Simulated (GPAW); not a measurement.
# MgTe: electron bands

MgTe in the cubic space group F4̄3m, a = 6.464 Å. These bands were taken from an LDA calculation by GPAW (a plane-wave cutoff of 450 eV). Dots are the computed points. Zero is the top of the valence band.

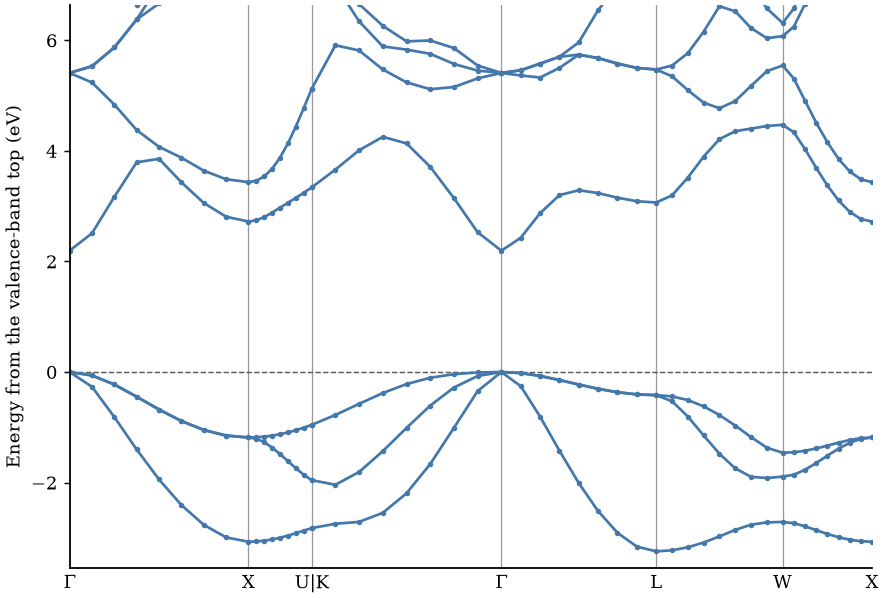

Both band edges lie at Γ on this path. The gap is 2.20 eV and direct on this path, to within 0.01 eV. The uppermost set of filled bands, three in number, spans 3.2 eV on these lines. LDA as a rule gives too small a gap, so the measured one is probably larger. Spin–orbit coupling is left out; with Te in the crystal it would split and shift some of these bands, gaps included. This is not the usual form of MgTe, which has the space group P6₃mc.

Measured cost of this study's runs, whether or not they are used above (GPAW, LDA, MgTe, 2 atoms, cutoff 450 eV), all on 4 MPI ranks of Arm Neoverse V2, shared host:

| run | k-mesh | wall time |
| --- | --- | --- |
| SCF | 6×6×6 | 3.4 s |
| bands | – | 6.1 s |

Each time is that of one step. Some steps read the files of earlier runs, which need not all be listed here.
